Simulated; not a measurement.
# F vacancy in LiTaF₆: how the atoms around it move

An F vacancy in LiTaF₆, a crystal with space group R3̄: charge state −1, in a supercell of 63 atoms. The atoms were relaxed with PBEsol.

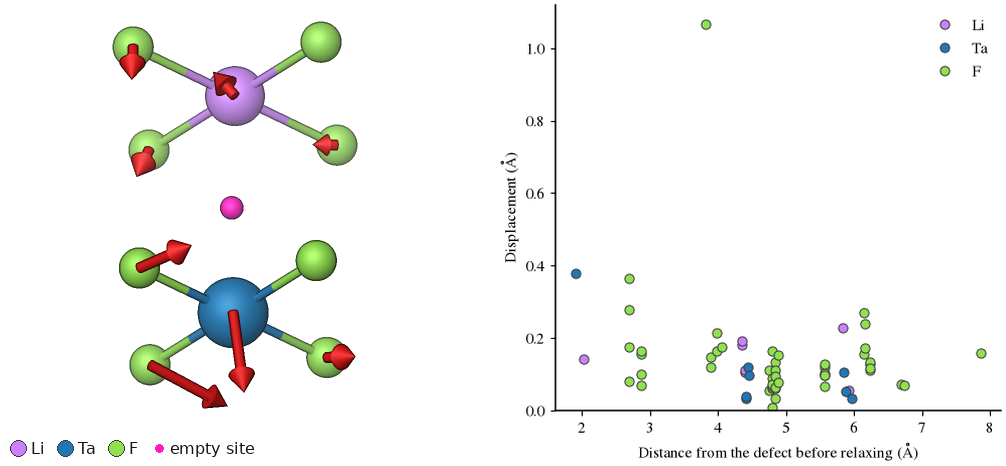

Left: the surroundings of the defect before relaxing, with arrows 4 times as long as the displacements. Right: how far each atom moves.

The nearest neighbours of the empty site are one Ta and one Li. Their distance from it grows from 1.97 to 2.21 Å on average. The largest displacement is 1.07 Å; beyond 5.6 Å, half the shortest distance between a defect and its periodic image, no atom moves by more than 0.27 Å.

Measured cost: 3.1 min on 4 threads of AMD EPYC 9R14 (Zen 4), shared host (relaxation of atoms, PBEsol, Li8Ta8F47, 63 atoms, charge -1, k-mesh 1×1×1, cutoff 420 eV).
